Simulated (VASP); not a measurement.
# ZnS and CdS side by side

ZnS and CdS in one structure type (F4̄3m), both calculated in VASP with the r²SCAN functional. They differ in one element alone, Zn and Cd, which stand in one column of the periodic table. Each panel has its zero at its own valence-band top.

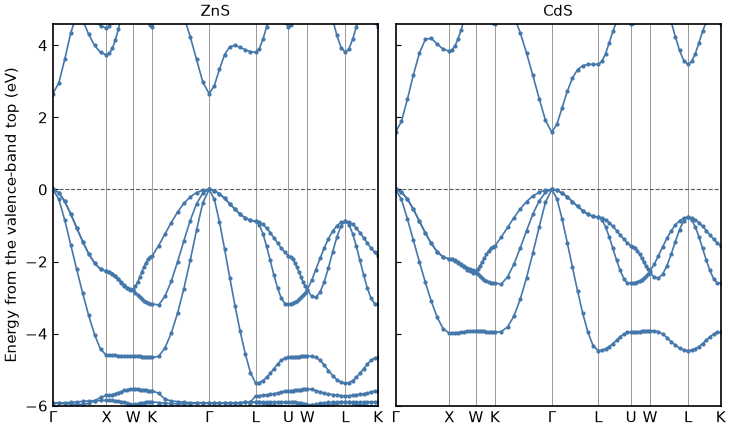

| compound | a (Å) | gap on the path (eV) | kind | valence top | conduction bottom |
| --- | --- | --- | --- | --- | --- |
| ZnS | 5.41 | 2.66 | direct | Γ | Γ |
| CdS | 5.83 | 1.59 | direct | Γ | Γ |

From ZnS to CdS the gap falls, from 2.66 to 1.59 eV. Both gaps are direct on this path. Spin–orbit coupling is left out, which matters most for the heaviest of them.

Measured cost of the runs behind these results (VASP, SCF and bands, r2SCAN, 2 atoms, cutoff 350 eV), on shared hosts:

| formula | k-mesh | hardware | wall time |
| --- | --- | --- | --- |
| ZnS | 8×8×8 | 4 MPI ranks of Intel Xeon 6975P-C (Granite Rapids) | 13 s |
| CdS | 6×6×6 | 4 MPI ranks of AMD EPYC 9R45 (Zen 5) | 26 s |
